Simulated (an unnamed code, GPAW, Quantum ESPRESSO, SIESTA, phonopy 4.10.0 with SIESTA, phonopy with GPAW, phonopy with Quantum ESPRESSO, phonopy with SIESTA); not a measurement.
# Ag (Silver): bases and programs for finite displacements, part 2 of 2

Aim: the phonons of Ag (Silver) from the forces of several programs and bases.

Quantum ESPRESSO 7.5; DFT LDA, plane waves, GBRV ultrasoft pseudopotentials (first level; the others are named where they enter).

So far, highest frequency (cm⁻¹): step 5 (from forces to phonons, Quantum ESPRESSO LDA (own cell)) 190; step 8 (force constants by phonopy, GPAW LDA (own cell)) 189.

## (10) Relaxing the cell, SIESTA LDA DZP

A level has its own equilibrium cell, which is sought here; levels that aren't relaxed below take the first one's cell. Strictly confined atomic orbitals (DZP) keep the basis small; forces then carry an error of the basis and a ripple from the real-space grid.

This step: DFT LDA, numerical atomic orbitals (DZP), PseudoDojo norm-conserving pseudopotentials converted to PSML (SIESTA 5.4.2).

Input file relax.py:

```python
import os
import numpy as np
from ase.io import read, write
from ase.units import Rydberg
from ase.calculators.siesta import Siesta
from ase.calculators.siesta.parameters import Species
from ase.constraints import FixSymmetry
from ase.optimize import BFGS
from ase.filters import FrechetCellFilter

def calculator(label):
    return Siesta(label='siesta', directory=label, command='mpirun -n 4 siesta < PREFIX.fdf > PREFIX.out', xc='PW92', basis_set='DZP',
                  energy_shift=0.005 * Rydberg, mesh_cutoff=800 * Rydberg, spin='non-polarized', pseudo_path=os.path.abspath('pseudo'), symlink_pseudos=True,
                  species=[Species(symbol=e, basis_set='DZP', pseudopotential=e + '.psml') for e in ['Ag']],
                  fdf_arguments={'kgrid.MonkhorstPack': ['18 0 0 0.0', '0 18 0 0.0', '0 0 18 0.0'], 'SCF.DM.Tolerance': 1e-6, 'MaxSCFIterations': 200, 'SCF.MustConverge': True,
                                 'ElectronicTemperature': '0.1 eV', 'SCF.Mixer.Weight': 0.2, 'SCF.Mixer.History': 8, 'Diag.ParallelOverK': True,
                                 'Grid.CellSampling': ['0.5 0.5 0.0', '0.5 0.0 0.5', '0.0 0.5 0.5']})

atoms = read('POSCAR')
atoms.set_constraint(FixSymmetry(atoms, symprec=1e-3))
atoms.calc = calculator('relax')
opt = BFGS(FrechetCellFilter(atoms), trajectory='relax.traj')
if not opt.run(fmax=0.002, steps=80):
    raise RuntimeError('relaxation not converged')
print('cell', atoms.cell.cellpar().round(4), 'volume per atom', round(atoms.get_volume() / len(atoms), 4))
```

Input file POSCAR:

```
Ag
 1.0000000000000000
     0.0000000000000000    2.0016772000000005    2.0016772000000005
     2.0016772000000005    0.0000000000000000    2.0016772000000009
     2.0016772000000005    2.0016772000000005    0.0000000000000000
 Ag 
   1
Direct
  0.0000000000000000  0.0000000000000000  0.0000000000000000
```

Started as:

```bash
$ python relax.py
```

The program printed:

```text
[clock times left out]
Step          Energy          fmax
BFGS:    0    -4216.833329        0.226587
BFGS:    1    -4216.834839        0.079091
BFGS:    2    -4216.835037        0.003674
BFGS:    3    -4216.835037        0.000160
cell [ 2.817  2.817  2.817 60.    60.    60.   ] volume per atom 15.8064
```

Relaxation path:

```
step  energy less that of the first step (eV)  volume (Å³)
   1                                   0.0000        16.04
   2                                  -0.0015        15.89
   3                                  -0.0017        15.80
   4                                  -0.0017        15.81
```

```
conventional cell, symmetrised  before  after  change
                         a (Å)   4.003  3.984  -0.5 %
                         b (Å)   4.003  3.984  -0.5 %
                         c (Å)   4.003  3.984  -0.5 %
              volume (Å³/atom)   16.04  15.81  -1.5 %
```

Final coordinates:

```cif
data_structure
_symmetry_space_group_name_H-M 'P 1'
_symmetry_Int_Tables_number 1
_cell_length_a 2.8170
_cell_length_b 2.8170
_cell_length_c 2.8170
_cell_angle_alpha 60.000
_cell_angle_beta 60.000
_cell_angle_gamma 60.000
_cell_volume 15.81
loop_
_atom_site_label
_atom_site_type_symbol
_atom_site_fract_x
_atom_site_fract_y
_atom_site_fract_z
_atom_site_occupancy
Ag1 Ag 0.00000 0.00000 0.00000 1
```

Worked out from the results:

- volume per atom: 15.81 Å³

Its volume is 1.5 % below that of the first level.

## (11) Forces on displaced supercells, SIESTA LDA DZP (own cell)

Input file forces.py:

```python
import os
import numpy as np
from ase.io import read, write
from ase.units import Rydberg
from ase.calculators.siesta import Siesta
from ase.calculators.siesta.parameters import Species
from glob import glob

def calculator(label):
    return Siesta(label='siesta', directory=label, command='mpirun -n 4 siesta < PREFIX.fdf > PREFIX.out', xc='PW92', basis_set='DZP',
                  energy_shift=0.005 * Rydberg, mesh_cutoff=800 * Rydberg, spin='non-polarized', pseudo_path=os.path.abspath('pseudo'), symlink_pseudos=True,
                  species=[Species(symbol=e, basis_set='DZP', pseudopotential=e + '.psml') for e in ['Ag']],
                  fdf_arguments={'kgrid.MonkhorstPack': ['8 0 0 0.0', '0 8 0 0.0', '0 0 8 0.0'], 'SCF.DM.Tolerance': 1e-6, 'MaxSCFIterations': 200, 'SCF.MustConverge': True,
                                 'ElectronicTemperature': '0.1 eV', 'SCF.Mixer.Weight': 0.2, 'SCF.Mixer.History': 8, 'Diag.ParallelOverK': True,
                                 'Grid.CellSampling': ['0.5 0.5 0.0', '0.5 0.0 0.5', '0.0 0.5 0.5']})

forces = []
for name in sorted(glob('POSCAR-*')):
    atoms = read(name, format='vasp')
    atoms.calc = calculator(name.replace('POSCAR', 'disp'))
    forces.append(atoms.get_forces())
    print(name, 'energy', round(atoms.get_potential_energy(), 6), 'eV  largest force', round(float(abs(forces[-1]).max()), 5), 'eV/A', flush=True)
np.save('forces.npy', np.array(forces))
```

Input file POSCAR:

```
Ag
 1.0000000000000000
     0.0000000000000000    1.9919016000000003    1.9919015999999994
     1.9919015999999992    0.0000000000000000    1.9919015999999994
     1.9919015999999996    1.9919016000000007    0.0000000000000000
 Ag 
   1
Direct
  0.0000000000000000  0.0000000000000000  0.0000000000000000
```

Input file displace.py:

```python
import phonopy
from phonopy.interface.calculator import read_crystal_structure, write_supercells_with_displacements

cell, info = read_crystal_structure('POSCAR', interface_mode='vasp')
ph = phonopy.Phonopy(cell, supercell_matrix=[2, 2, 2], primitive_matrix='P')
ph.generate_displacements(distance=0.02)
write_supercells_with_displacements('vasp', ph.supercell, ph.supercells_with_displacements)
ph.save('phonopy_disp.yaml')
print(len(ph.supercells_with_displacements), 'displaced supercells of', len(ph.supercell), 'atoms')
```

Started as:

```bash
$ python displace.py
$ python forces.py
```

The program printed:

```text
POSCAR-001 energy -33734.611554 eV  largest force 0.11765 eV/A
```

Numbers from this step:

- net force left over, by displaced cell: 2.60e-4 eV/Å

The largest force component is 0.12 eV/Å.

## (12) Force constants by phonopy, SIESTA LDA DZP (own cell)

Input file phonons.py:

```python
import numpy as np
import phonopy

ph = phonopy.load('phonopy_disp.yaml', produce_fc=False, is_nac=False)
f = np.load('forces.npy')
ph.forces = f - f.mean(axis=1, keepdims=True)
ph.produce_force_constants()
ph.symmetrize_force_constants()
ph.run_mesh([2, 2, 2], is_gamma_center=True)
for q, w, x in zip(ph.mesh.qpoints, ph.mesh.weights, ph.mesh.frequencies):
    print('q', np.round(q, 4), 'weight', w, 'THz', np.round(x, 3))
ph.run_mesh([15, 15, 15], is_gamma_center=True)
ph.run_thermal_properties(temperatures=[100, 300], cutoff_frequency=0.05)
for t, F, S, C in zip(*ph.thermal_properties.thermal_properties):
    print(f'T {t:.0f} K  F {F:.3f} kJ/mol  S {S:.3f} J/K/mol  Cv {C:.3f} J/K/mol')
```

Started as:

```bash
$ python phonons.py
```

The program printed:

```text
q [0. 0. 0.] weight 1 THz [-0. -0. -0.]
q [-0.5  0.   0. ] weight 4 THz [2.74  2.74  6.426]
q [-0.5 -0.5  0. ] weight 3 THz [4.215 4.215 6.336]
T 100 K  F 2.003 kJ/mol  S 13.181 J/K/mol  Cv 17.956 J/K/mol
T 300 K  F -3.354 kJ/mol  S 37.109 J/K/mol  Cv 23.965 J/K/mol
```

Numbers from this step:

| Property | Result |
| --- | --- |
| lowest mode on the q mesh (acoustic ones at the zone centre apart) | 91.41 cm⁻¹ |

Frequencies (cm⁻¹) at each irreducible wavevector; negative means imaginary. Frequencies by wavevector:

```
q (fractions)  star  mode 1  mode 2  mode 3
        0 0 0     1       0       0       0
     -0.5 0 0     4   91.41   91.41   214.3
  -0.5 -0.5 0     3   140.6   140.6   211.3
```

Phonopy, no LO-TO term. The phonon branches at the labelled points (cm⁻¹):

```
    point  branch 1  branch 2  branch 3
        Γ         0         0         0
        X       141       141       211
        U       127       169       194
jump to K       127       169       194
        Γ         0         0         0
        L        91        91       214
        W       140       179       179
        X       141       141       211
```

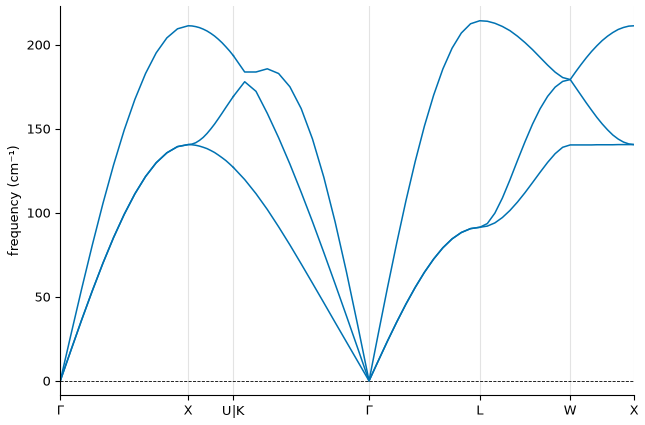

Phonon branches along the path.

The highest mode goes from 190 cm⁻¹ in the first level to 214 cm⁻¹, in a cell 1.5 % smaller, far more than the cell should explain.

## (13) Side by side: Quantum ESPRESSO LDA GBRV ultrasoft 40 (own cell) and SIESTA LDA DZP (own cell)

Modes are paired by rank here, not by symmetry.

Worked out from the results:

```
root-mean-square difference             : 18.02 cm⁻¹
largest difference                      : 24.07 cm⁻¹
root-mean-square difference on the path : 16.5 cm⁻¹
largest difference on the path          : 24.1 cm⁻¹
```

Mode numbers are those of the first run; the acoustic modes at Γ are left out. Frequencies side by side, by row:

```
q (reciprocal lattice)  mode  Quantum ESPRESSO LDA GBRV ultrasoft 40 (own cell) (cm⁻¹)  SIESTA LDA DZP (own cell) (cm⁻¹)
              -0.5 0 0     1                                                     82.31                             91.41
              -0.5 0 0     2                                                     82.31                             91.41
              -0.5 0 0     3                                                     190.3                             214.3
           -0.5 -0.5 0     1                                                     122.9                             140.6
           -0.5 -0.5 0     2                                                     122.9                             140.6
           -0.5 -0.5 0     3                                                     187.3                             211.3
```

Lines: Quantum ESPRESSO LDA GBRV ultrasoft 40 (own cell). Phonon branches along the path, in cm⁻¹:

```
point  branch 1  branch 2  branch 3
    Γ         0         0         0
    X       123       123       187
    U       112       149       172
    K       112       149       172
    Γ         0         0         0
    L        82        82       190
    W       123       159       159
    X       123       123       187
```

The same for SIESTA LDA DZP (own cell):

(Unchanged from step 12.)

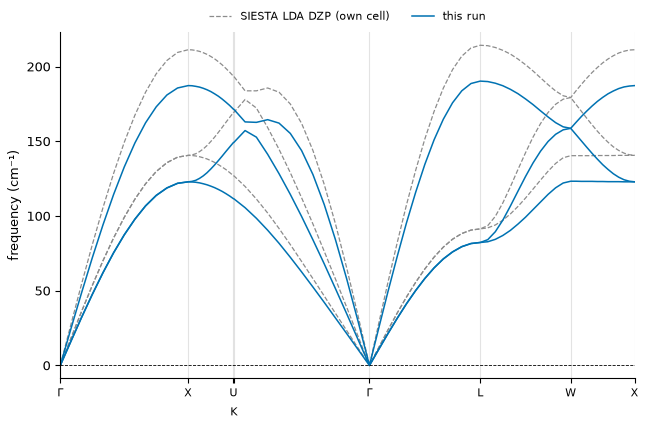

Phonon branches along the path; dashed: SIESTA LDA DZP (own cell).

Differences on the mesh leave out the acoustic modes at Γ and count each listed wavevector once.

The largest difference on the solved modes is 24.1 cm⁻¹, 13 % of the first level's highest frequency, between 187 and 211 cm⁻¹ as paired by rank. With one functional a miss of this size is no scatter between programs: it points to the atomic-orbital basis or the pseudopotentials of the second run.

## (14) The ladder

Results are set side by side.

No LO-TO term in any row. Ladder, by row:

```
                                            level  volume (Å³/atom)  highest (cm⁻¹)  mean of the real modes (cm⁻¹)  deepest imaginary point, path included (cm⁻¹; 0: none)  zero-point energy (eV/cell)  supercell
Quantum ESPRESSO LDA GBRV ultrasoft 40 (own cell)             16.04           190.3                          122.5                                                       0                      0.02278      2x2x2
                          GPAW LDA 600 (own cell)             16.02           188.8                          121.4                                                       0                      0.02258      2x2x2
                        SIESTA LDA DZP (own cell)             15.81           214.3                          138.2                                                       0                      0.02571      2x2x2
```

The highest mode spans 188.8 to 214.3 cm⁻¹ over the rows.

## (15) Results

| Item | Value |
| --- | --- |
| space group after relaxation | Fm-3m |
| lowest mode on the q mesh (acoustic ones at the zone centre apart) (first level) | 82.3 cm⁻¹ |
| highest frequency, Quantum ESPRESSO LDA GBRV ultrasoft 40 (own cell) | 190.3 cm⁻¹ |
| highest frequency, GPAW LDA 600 (own cell) | 188.8 cm⁻¹ |
| highest frequency, SIESTA LDA DZP (own cell) | 214.3 cm⁻¹ |

In words: Each in its own relaxed cell, GPAW LDA 600 misses Quantum ESPRESSO LDA GBRV ultrasoft 40 by 0.66 %, and SIESTA LDA DZP, the farthest, misses it by 9.5 % of its highest frequency (root mean square). With Quantum ESPRESSO LDA, Ag (Silver) is stable on the wavevectors solved, and its spectrum reaches 190 cm⁻¹. GPAW LDA 600 (own cell) and SIESTA LDA DZP (own cell) stand 10 % apart by the same measure. Where modes are paired by rank, a crossing of modes can hide larger changes than these shares show. These are harmonic frequencies at zero temperature: anharmonic shifts and linewidths and thermal expansion are left out. In a metal the frequencies hang on the k mesh and the smearing, most of all near Kohn anomalies. The unnamed code's run uses PAW files made for PBE under another functional. The q mesh stands for a supercell only 5.7 Å across, so branches between the solved wavevectors are rough. The electrons are smeared by 0.1 eV in the forces, which acts like an electron temperature; in a metal or semimetal, modes can move by several per cent with it and with the k mesh.

[Host names and launcher messages were left out of these logs when they were recorded.]

[Logs are printed without paths, hosts, clocks, repeated set-up lines and the standing remarks that a program may print on its own settings, such as how far it seeks lower states.]

[Hosts, paths, dates, database ids (printed as entryN), source tags and the programs' standing remarks are cut or masked in the printed files.]
